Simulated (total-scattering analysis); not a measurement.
# Liquid NaF: where atoms sit, and which

The sample is liquid NaF at 1400 K, 600 atoms in a periodic box. The method: classical molecular dynamics, Lennard-Jones and Coulomb ion parameters for SPC/E (Joung and Cheatham, J. Phys. Chem. B 112, 9020 (2008)), full charges. The density is 1.63 g/cm³. All curves are averages over 8.4 ps. How it was made: 600 atoms placed at random at 1.94 g/cm³, melted at 1800 K for 8 ps, cooled at 100 K/ps. Whether it lies above its melting point isn't tested.

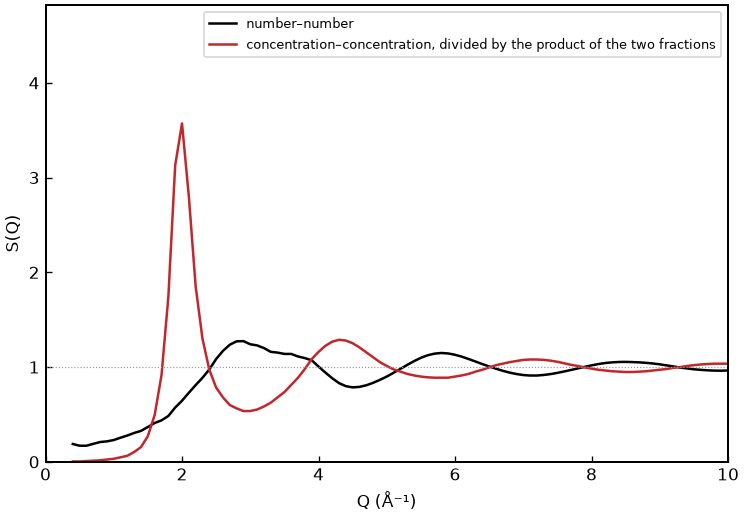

The number–number function only asks where atoms sit, not which kind they are. It is highest at 2.86 Å⁻¹. The concentration function asks how Na and F are spread over those places. Its peak of 3.6 at 1.99 Å⁻¹ means that they alternate, in waves of 2π/1.99 = 3.2 Å (like atoms, both kinds taken together, are mostly 3.6 Å apart). In a random mix it would be 1 at every Q.

Unless a measurement is named, the values are calculated.

The run (LAMMPS, dynamics of 29102 steps in all, NaF, 600 atoms) took 39 s on 1 thread of AMD EPYC 9R45 (Zen 5), shared host.
